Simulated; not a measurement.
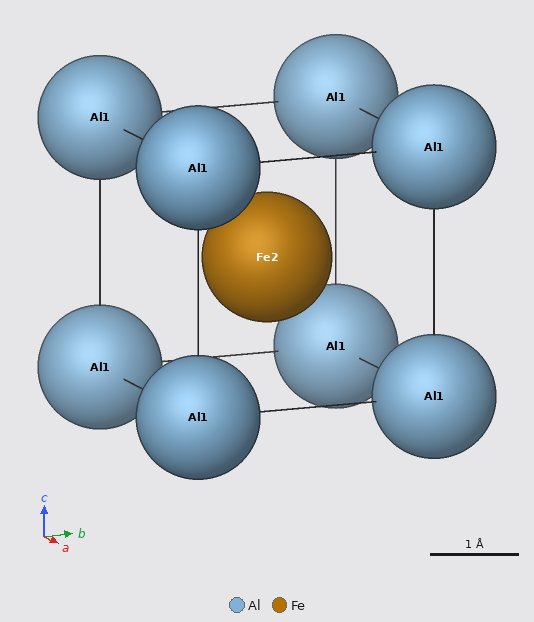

*The structure (spheres-only view of the cell of the calculation, seen slightly off an axis; atoms are numbered from 1 in the order of the input).*

Run report: AlFe, single-point calculation

System: AlFe (2 atoms in the cell).
Method: DFT, LDA, plane waves, PAW, spin-polarised.

The structure derives from an entry of the Crystallography Open Database. Figures and captions count atoms from 1; the log counts them from 0 in places.

### Input file
```yaml
crystal:
  lattice:
    - [2.9100011415, 0.0, 0.0]
    - [0.0, 2.9100011415, 0.0]
    - [0.0, 0.0, 2.9100011415]
  atoms:
    - { symbol: Al, position: [0.0, 0.0, 0.0] }
    - { symbol: Fe, position: [0.5, 0.5, 0.5], spin: 2.5 }
basis:
  ecutwfc: 420
  ecutrho_ratio: 4
kpoints:
  mp_grid: { grid: [4, 4, 4] }
hamiltonian:
  xc: lda
scf:
  occupations: { method: gaussian, width: 0.05 }
output:
  forces: true
  stress: true
  write_density: true
  write_potential: true
  elf: true
  volumetric_format: npy
magnetization:
  spin_polarized: true
```

Machine: 4 threads of Intel Xeon @ 2.50GHz (Skylake/Cascade Lake), 189 GiB of memory available, shared host.

Launched with:
```bash
dft run input.yaml --threads 4 --pin off --max-ram 9216MiB --backend cpu --events-out ev --progress --plain --runs-dir out
```

### What the program printed
```
Engine: dft, x86_64-unknown-linux-gnu
Pseudopotentials: kind: paw
Pseudopotential: Al, paw, valence charge 3, recommended cutoff 420 eV (normal), Al.paw
Pseudopotential: Fe, paw, valence charge 16, recommended cutoff 420 eV (normal), Fe.paw
Functional definition: SPW92
  exchange = slater_x
  correlation = pw_c
Crystal: 2 atoms, lattice volume = 24.642 Å³
Basis set: ecut = 420 eV, 461 PW (Γ)
Bands: 15, of which v1, the nominal top of the filled ones, is band 10 counted from 1 (9 counted from 0)
Symmetry: 48 space group operations
Space group: Pm-3m (ITA 221), of the structure as read, at distance tolerance 2.9e-5 Å
Magnetic group: BNS 221.92 (UNI 1594), of the structure as read, at distance tolerance 2.9e-5 Å
k-points: 10 of 64
Non-local potential: Al, projectors of the file, l = 0: 2, l = 1: 2, l = 2: 1
Non-local potential: Fe, projectors of the file, l = 0: 3, l = 1: 2, l = 2: 3, l = 3: 1
PAW form: soft (Blöchl's): semilocal exchange-correlation on the pseudo side does not see the compensation charge
PAW frozen core: Al, regenerated for the run's functional, and the local potential with it (the file was generated under x = pbe(κ = 0.804, μ = 0.2195149727645171), c = pbe(β = 0.06672455060314922))
PAW frozen core: Fe, regenerated for the run's functional, and the local potential with it (the file was generated under x = pbe(κ = 0.804, μ = 0.2195149727645171), c = pbe(β = 0.06672455060314922))
PAW one-centre angular grid: Al, 110 points (default); XC on 64 Gauss nodes
PAW one-centre angular grid: Fe, 590 points (default); XC on 64 Gauss nodes
Initial density: superposition of atomic densities (chi_scale 0.1, normalization cell)
Starting moments: Σ|m| = 2.5 μB on 1 of 2 sites
Initial wavefunctions: pseudopotential atomic-orbital guess
Functional: x = slater, c = lda
SCF iter   1: F=—  HF=-4933.468912 eV  |F-HF|=—  |Δ(HF+E_count)|=         —  Δρ=1.64e-1 (↑1.64e-1 ↓6.84e-2)  dr2=1.83e0  dr2_m=2.89e0  M=0.927 μB ∫|m|=1.002 μB  β_m=0.30  ethr=3.10e-3  ⟨swp⟩=4.5  Hψ=1408  notcnv=0
Mixer restart at iter 1: flushing history
preconditioner: auto → none  [insulator: Δε(μ)=0.139 eV  Ē_g=8.614 eV  σ=0.050 eV  W_gap=0.87  n_scr=6 (ndim 8)  ℏωp=24.8 eV  f_vac=0.000  D(μ)=1.61/eV (n_scr^D=18)  ε∞_Penn≈9.3]
SCF iter   2: F=—  HF=-4932.271741 eV  |F-HF|=—  |Δ(HF+E_count)|=         —  Δρ=3.44e-2 (↑2.31e-2 ↓3.44e-2)  dr2=8.18e-1  dr2_m=1.89e-2  M=1.725 μB ∫|m|=1.837 μB  β_m=0.30  ethr=3.10e-3  ⟨swp⟩=3.0  Hψ=734  notcnv=0  defer=22
Mixer restart at iter 2: flushing history
SCF iter   3: F=—  HF=-4933.337551 eV  |F-HF|=—  |Δ(HF+E_count)|=    1.07e0  Δρ=1.19e-1 (↑1.19e-1 ↓9.48e-2)  dr2=1.38e-1  dr2_m=2.51e0  M=0.531 μB ∫|m|=0.619 μB  β_m=0.29  ethr=3.10e-3  ⟨swp⟩=2.9  Hψ=637  notcnv=0  defer=17  recentre
SCF iter   4: F=—  HF=-4933.244794 eV  |F-HF|=—  |Δ(HF+E_count)|=         —  Δρ=1.03e-1 (↑1.03e-1 ↓9.36e-2)  dr2=7.26e-2  dr2_m=2.13e0  M=0.531 μB ∫|m|=0.616 μB  β_m=0.32  ethr=7.25e-4  ⟨swp⟩=2.0  Hψ=515  notcnv=0  defer=23
Mixer restart at iter 4: flushing history
SCF iter   5: F=—  HF=-4933.300576 eV  |F-HF|=—  |Δ(HF+E_count)|=   5.58e-2  Δρ=7.18e-2 (↑6.34e-2 ↓7.18e-2)  dr2=7.47e-2  dr2_m=1.01e0  M=0.531 μB ∫|m|=0.611 μB  β_m=0.66  ethr=3.82e-4  ⟨swp⟩=2.0  Hψ=392  notcnv=0  defer=26
SCF iter   6: F=—  HF=-4933.994795 eV  |F-HF|=—  |Δ(HF+E_count)|=         —  Δρ=8.04e-2 (↑8.04e-2 ↓1.76e-2)  dr2=1.66e0  dr2_m=2.56e-1  M=0.218 μB ∫|m|=0.226 μB  β_m=0.66  ethr=3.82e-4  ⟨swp⟩=3.5  Hψ=726  notcnv=0  defer=26
Mixer restart at iter 6: flushing history
SCF iter   7: F=—  HF=-4935.033047 eV  |F-HF|=—  |Δ(HF+E_count)|=    1.04e0  Δρ=1.21e-1 (↑9.75e-2 ↓1.21e-1)  dr2=8.99e0  dr2_m=3.39e-2  M=0.156 μB ∫|m|=0.215 μB  β_m=0.36  ethr=3.82e-4  ⟨swp⟩=4.0  Hψ=968  notcnv=0  defer=26  recentre
SCF iter   8: F=—  HF=-4933.651854 eV  |F-HF|=—  |Δ(HF+E_count)|=    1.38e0  Δρ=3.00e-2 (↑3.00e-2 ↓5.86e-3)  dr2=1.22e-1  dr2_m=6.60e-2  M=0.219 μB ∫|m|=0.233 μB  β_m=0.55  ethr=3.82e-4  ⟨swp⟩=3.7  Hψ=874  notcnv=0  defer=24
SCF iter   9: F=—  HF=-4933.614419 eV  |F-HF|=—  |Δ(HF+E_count)|=   3.74e-2  Δρ=3.09e-3 (↑4.42e-4 ↓3.09e-3)  dr2=2.35e-3  dr2_m=4.58e-4  M=0.219 μB ∫|m|=0.236 μB  β_m=0.57  ethr=3.82e-4  ⟨swp⟩=3.0  Hψ=660  notcnv=0  defer=23
SCF iter  10: F=—  HF=-4933.614674 eV  |F-HF|=—  |Δ(HF+E_count)|=   2.55e-4  Δρ=4.70e-4 (↑2.20e-4 ↓4.70e-4)  dr2=1.67e-5  dr2_m=2.58e-5  M=0.219 μB ∫|m|=0.234 μB  β_m=0.78  ethr=1.24e-5  ⟨swp⟩=2.2  Hψ=470  notcnv=0  defer=23
SCF iter  11: F=—  HF=-4933.614729 eV  |F-HF|=—  |Δ(HF+E_count)|=   5.45e-5  Δρ=1.13e-4 (↑1.13e-4 ↓5.91e-5)  dr2=1.86e-6  dr2_m=1.51e-6  M=0.219 μB ∫|m|=0.233 μB  β_m=0.74  ethr=8.78e-8  ⟨swp⟩=2.2  Hψ=448  notcnv=0  defer=23
SCF iter  12: F=—  HF=-4933.614730 eV  |F-HF|=—  |Δ(HF+E_count)|=   1.05e-6  Δρ=6.13e-5 (↑6.13e-5 ↓2.52e-5)  dr2=4.87e-7  dr2_m=4.01e-7  M=0.219 μB ∫|m|=0.233 μB  β_m=0.87  ethr=9.81e-9  ⟨swp⟩=1.9  Hψ=352  notcnv=0  defer=23
SCF iter  13: F=—  HF=-4933.614730 eV  |F-HF|=—  |Δ(HF+E_count)|=   7.83e-8  Δρ=1.55e-5 (↑1.55e-5 ↓1.58e-6)  dr2=6.39e-8  dr2_m=1.35e-8  M=0.219 μB ∫|m|=0.233 μB  β_m=0.93  ethr=2.56e-9  ⟨swp⟩=1.6  Hψ=333  notcnv=0  defer=23
SCF iter  14: F=—  HF=-4933.614730 eV  |F-HF|=—  |Δ(HF+E_count)|=   7.87e-9  Δρ=1.38e-6 (↑1.38e-6 ↓6.66e-7)  dr2=9.50e-10  dr2_m=2.95e-11  M=0.219 μB ∫|m|=0.233 μB  β_m=0.97  ethr=3.36e-10  ⟨swp⟩=2.0  Hψ=354  notcnv=0  defer=23
SCF iter  15: F=-4933.614730 eV  HF=-4933.614730 eV  |F-HF|=2.09e-11  |Δ(HF+E_count)|=  2.57e-10  Δρ=2.23e-7 (↑2.23e-7 ↓8.37e-8)  dr2=2.33e-11  dr2_m=1.15e-12  M=0.219 μB ∫|m|=0.233 μB  ethr=5.00e-12  ⟨swp⟩=8.3  Hψ=1523  notcnv=0
SCF 1 converged in 15 iterations: F = -4933.614730 eV  dr2 = 2.33e-11
  greatest PAW one-centre occupation: 1.001 electrons in one spin orbital (limit 2), on the Fe atom at site 1 (counted from 0), in its partial waves of l = 1
```

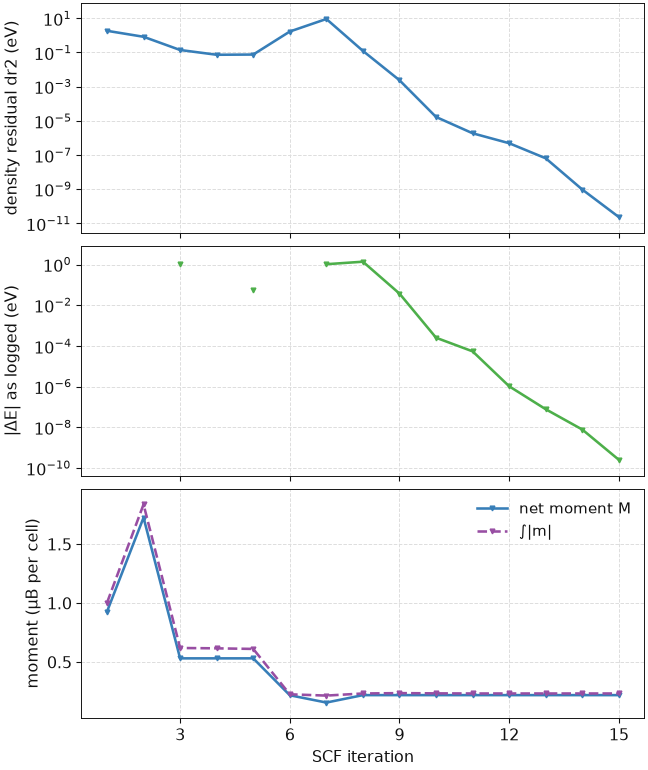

*Convergence of the self-consistent field: density residual dr2, size of the energy change and magnetic moment against the SCF iteration.*

The residual falls unevenly and jumps up by a factor of two or more 2 times on the way down. The net moment goes from 0.9 to 0.2 μB per cell, with excursions between 0.2 and 1.7 on the way.

```
SCF converged after 15 iterations
Magnetization: 0.2187 μB (9.6094 up, 9.3906 down)
Absolute magnetization: 0.2335 μB (∫|ρ↑−ρ↓|, with the PAW one-centre terms)
Spin contamination: 0.0006 ħ² per cell (⟨S²⟩ above its minimum at these occupations)
Per-site moments (μB) at R_I (Å): [(-0.004313490170943088, 1.039555651852045), (0.21782393240081108, 1.039555651852045)]
Free energy (F): -4933.614730 eV
Harris-Foulkes:  -4933.614730 eV  (|F-HF|=2.09e-11)
Internal energy: -4933.610746 eV  (E = F + TS)
E sigma→0 (E₀):  -4933.612738 eV
Entropy (-TS):   -0.003984 eV (-1.992 meV/atom)
Fermi energy:    13.252422 eV
--- Per-component energies (eV) ---
  E_band       = -259.088290
  E_kinetic    = 381.317948
  E_local      = -2791.908563  (includes V_loc(G=0)·N_el)
  E_nonlocal   = 231.214482
  E_hartree    = 1203.245168
  E_xc         = -158.185584
  E_vxc        = -183.098549  (∫ρ·V_xc dr)
  E_paw        = -1748.991924  (= ΣΔE_a)
  E_vpaw       = -303.104380  (= ΣTr[D̂ρ^β])
  E_aug_tail   = 0.000773  (compensation charges beyond the density's cutoff)
  E_ewald      = -2050.760298
  E_core_change = 0.457252  (= ΣΔE_core)
  E_smearing   = -0.003984  (= −TS)
  E_closure    = 0.000000  (closes the sum)
  Σ components = -4933.614730   (vs F -4933.614730, Δ=0.00e0)
--- Forces (eV/Å), atoms counted from 1 ---
  atom   1  Al    -0.00000000     0.00000000    -0.00000000
  atom   2  Fe     0.00000000    -0.00000000     0.00000000
  max |Σ_I F_I| component: 1.07e-28 eV/Å
--- Stress (GPa, compression-positive) ---
      -18.181025       0.000000       0.000000
        0.000000     -18.181025       0.000000
        0.000000       0.000000     -18.181025
  P = ⅓ Tr σ = -18.1810 GPa (-181.810 kbar)
--- Band table (eV; the first three rows and the last of 20) ---
  k-point 0 ↑: bands = ["-72.3954", "-38.8562", "-38.8562", "-38.8562", "2.9659", "10.8964", "10.8964", "13.1589", "13.1589", "13.1589", "19.2352", "19.2352", "19.2352", "22.3492", "22.3492"]
  k-point 1 ↑: bands = ["-72.3933", "-38.8840", "-38.8540", "-38.8540", "4.0900", "10.4067", "11.1858", "12.6287", "12.6287", "13.2201", "15.2830", "20.7419", "20.7419", "22.0741", "25.4786"]
  k-point 2 ↑: bands = ["-72.3912", "-38.9116", "-38.8518", "-38.8518", "7.0315", "7.3092", "11.5052", "12.2001", "12.2001", "13.2823", "14.1733", "21.7213", "23.8763", "23.8763", "24.6562"]
  k-point 9 ↓: bands = ["-72.1492", "-38.6735", "-38.6735", "-38.6735", "9.9829", "9.9829", "9.9829", "13.9717", "13.9717", "16.1270", "16.1270", "16.1270", "16.8886", "19.2031", "19.2031"]
```

### File v_z.tsv
```
# z_ang	v_es[eV]	v_tot_up[eV]	v_tot_dn[eV]
# format = dft-planar-average/11
# xc	lda
# density_cutoff_ev	1680
# datasets	Al=:simpson_from_first_knot:soft:shift=-2310594	Fe=:simpson_from_first_knot:soft:shift=-2091163
# lattice	2.910001141	0.000000000	0.000000000
# lattice	0.000000000	2.910001141	0.000000000
# lattice	0.000000000	0.000000000	2.910001141
# sites	2
# site	13	0.000000000	0.000000000	0.000000000
# site	26	1.455000571	1.455000571	1.455000571
0.000000	8.209557e0	-3.119535e0	-3.129689e0
0.145500	8.146677e0	-3.136788e0	-3.145512e0
0.291000	7.992559e0	-3.165491e0	-3.169744e0
0.436500	7.873333e0	-3.156417e0	-3.152574e0
0.582000	7.703950e0	-3.361840e0	-3.345780e0
0.727500	7.158910e0	-4.233938e0	-4.202835e0
0.873000	6.105296e0	-5.841428e0	-5.797101e0
1.018500	4.644170e0	-7.911248e0	-7.861822e0
1.164000	3.163179e0	-9.914577e0	-9.870753e0
1.309501	2.089013e0	-1.133440e1	-1.130137e1
1.455001	1.692672e0	-1.185139e1	-1.182379e1
1.600501	2.089013e0	-1.133440e1	-1.130137e1
1.746001	3.163179e0	-9.914577e0	-9.870753e0
1.891501	4.644170e0	-7.911248e0	-7.861822e0
2.037001	6.105296e0	-5.841428e0	-5.797101e0
2.182501	7.158910e0	-4.233938e0	-4.202835e0
2.328001	7.703950e0	-3.361840e0	-3.345780e0
2.473501	7.873333e0	-3.156417e0	-3.152574e0
2.619001	7.992559e0	-3.165491e0	-3.169744e0
2.764501	8.146677e0	-3.136788e0	-3.145512e0
```

### Results in brief

| quantity | value |
| --- | --- |
| outcome | converged |
| space group (tolerance 0.01 Å) | Pm-3m (221) |
| electrons treated | 19 |
| free energy | −4933.6147 eV |
| Fermi energy | 13.252 eV |
| net moment of the cell | 0.22 μB |
| integrated absolute moment | 0.23 μB |
| pressure | −18.18 GPa |
| largest force (length of the vector) | under 0.001 eV/Å |
| wall time | 3 s (CPU time 4.9 s) |
| peak memory | 0.3 GiB |

Settings chosen away from the usual ones: kpoints.mp_grid.grid = [4, 4, 4]. These settings are looser than, or depart from, a standard set-up, so the numbers are not reference values for this system.
